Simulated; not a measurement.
**Si: density, localisation and related maps**

Input file:

```
crystal:
  lattice:
    - [3.8313174605, 0.0, 0.0]
    - [-1.9156587303, 3.3180182508, 0.0]
    - [0.0, 0.0, 6.3326220002]
  atoms:
    - { symbol: Si, position: [0.6666666667, 0.3333333333, 0.9369905] }
    - { symbol: Si, position: [0.3333333333, 0.6666666667, 0.4369905] }
    - { symbol: Si, position: [0.6666666667, 0.3333333333, 0.5630095] }
    - { symbol: Si, position: [0.3333333333, 0.6666666667, 0.0630095] }
hamiltonian:
  xc: revpbe
  pseudopotentials: { kind: paw }
kpoints:
  mp_grid: { grid: [8, 8, 4] }
  band_path:
    path:
      - [[0.0, 0.0, 0.0], [0.5, 0.0, 0.0], [0.3333333333, 0.3333333333, 0.0], [0.0, 0.0, 0.0], [0.0, 0.0, 0.5], [0.5, 0.0, 0.5], [0.3333333333, 0.3333333333, 0.5], [0.0, 0.0, 0.5]]
      - [[0.5, 0.0, 0.5], [0.5, 0.0, 0.0]]
      - [[0.3333333333, 0.3333333333, 0.0], [0.3333333333, 0.3333333333, 0.5]]
    npoints: 14
scf:
  occupations: { method: fermi_dirac, width: 0.05 }
  n_extra_bands: 10
output:
  forces: true
  stress: true
  eigenvalues: true
  fatbands: false
  write_density: true
  write_potential: true
  elf: true
  volumetric_format: npy
```

Run with:

```sh
dft run input.yaml --threads 2 --pin off --max-ram 5632MiB --backend cpu --events-out ev --progress --plain --runs-dir out
```

Below, planes, directions and counts refer to the conventional cell (a = 3.83 Å, b = 3.83 Å, c = 6.33 Å, α = 90.00°, β = 90.00°, γ = 120.00°).

Space group P6₃/mmc; a structure from a database of computed crystals, not necessarily the ambient phase; computed pressure about 3 GPa in this cell.

Method: Kohn-Sham DFT of a periodic cell, revPBE, built-in PAW.

The density is the valence pseudo-density of a PAW calculation; it isn't the true density close to the nuclei.

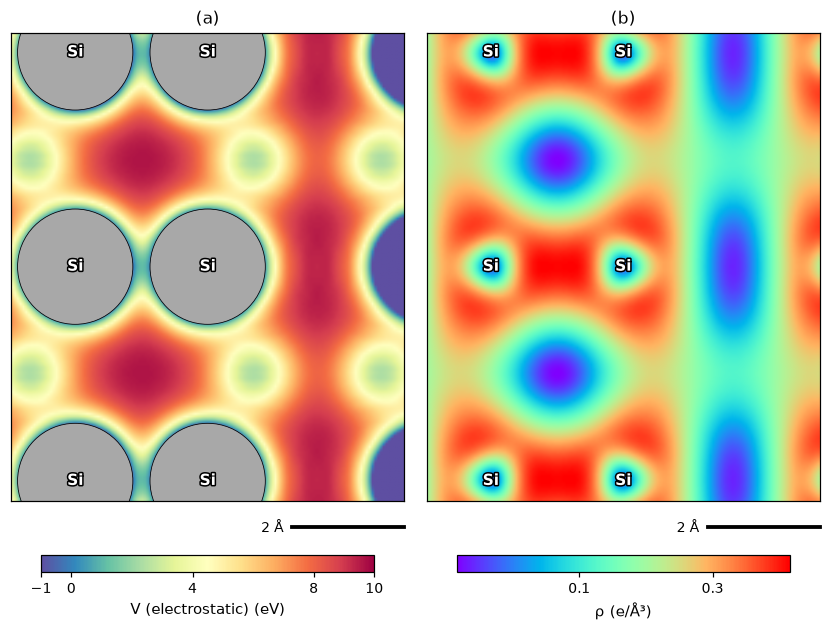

Figure 1. (a) electrostatic potential energy of an electron; (b) valence charge density (pseudo) on the (11̄0) plane of the conventional cell. Grey discs cover the atomic cores in the potential map.

> Describe what can be read from this map.

- Atoms in the plane: Si.
- Si–Si (2.37 Å): ρ at the midpoint is about 0.56 e/Å³.
- Between the atoms the lowest density in this plane is 0.04 e/Å³.
- Outside the cores the potential energy rises away from the atoms and is highest about 2.2 Å from the nearest atoms; its zero is arbitrary.

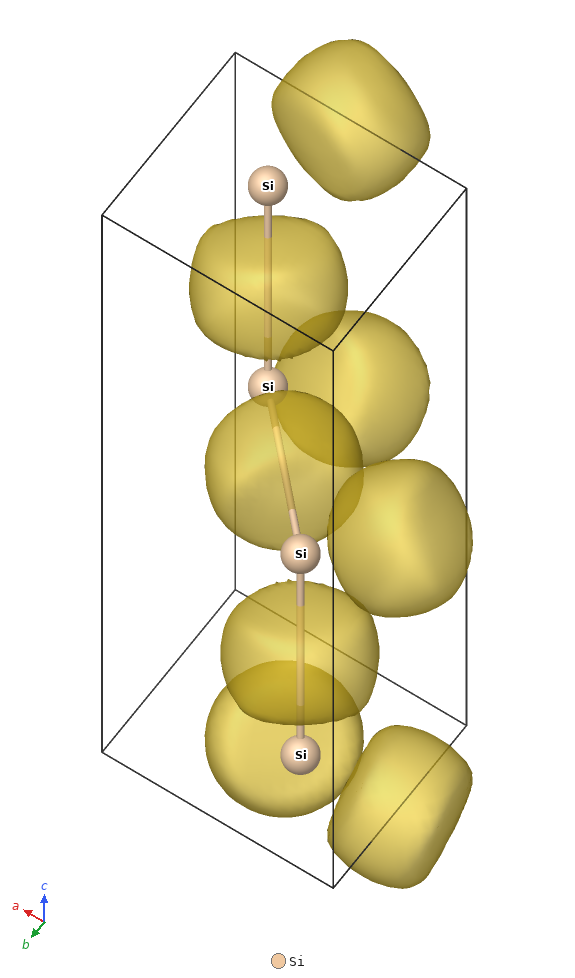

Figure 2. Isosurface of the ELF at 0.7 (yellow), seen at an oblique angle. Core shells and regions of very low density are left out. Sticks mark near contacts.

> Identify the bonds, lone pairs and shells in this picture.

At this value the surface marks out eight regions between bonded Si–Si atoms (shared pairs), counted in one cell of 4 atoms. Any copies at cell faces, edges or corners count once. Profiles from the grid: Si–Si (2.35 Å): the ELF peaks at about 0.95 between the atoms: a covalent bond.

> Does the calculation make it a metal, or give it a gap?

It is gapped, with a Kohn–Sham gap of 0.46 eV on the k-point mesh (the band edges may lie off the mesh, which would make the gap smaller).
